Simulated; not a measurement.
# ZrS₂: thermal expansion from first principles

ZrS₂ (space group P3̄m1, No. 164), a = 3.628 Å and c = 5.885 Å. Computed with PBEsol phonons from the program in the quasi-harmonic approximation.

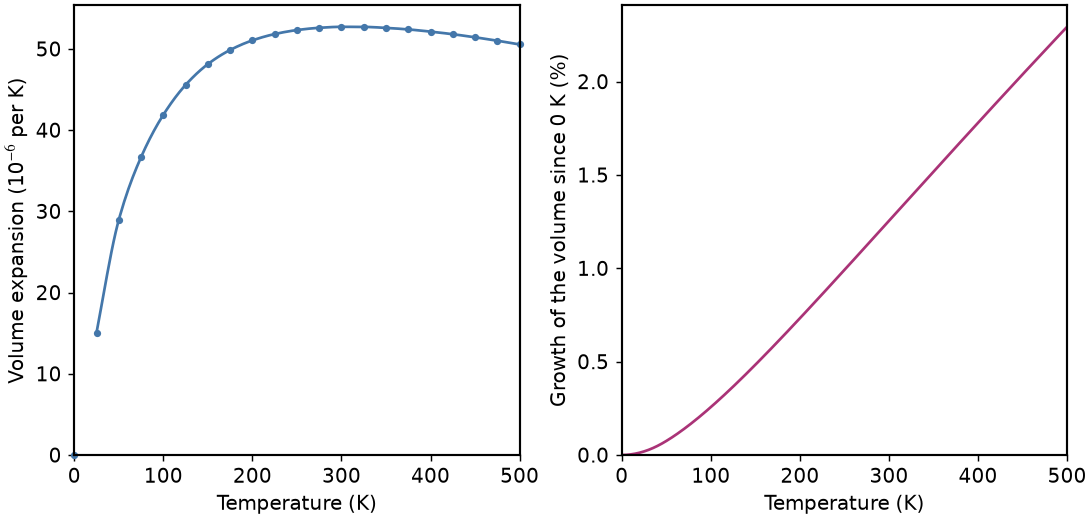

At 300 K the volume grows by 52.7 × 10⁻⁶ per kelvin. From 0 to 500 K the volume grows by 2.29 % in all. These are quasi-harmonic values: phonons at several volumes, no other anharmonic effects.

Its layers are held together partly by dispersion forces, which PBEsol leaves out, so spacings and soft modes between them are uncertain.

Run time: 11 s on 1 × NVIDIA GB200 (shared by up to 2 runs) with 18 threads of Arm Neoverse V2, shared host (DFPT phonons, PBEsol, ZrS2, 3 atoms, k-mesh 9×9×6, cutoff 420 eV, q-mesh 3×3×2).
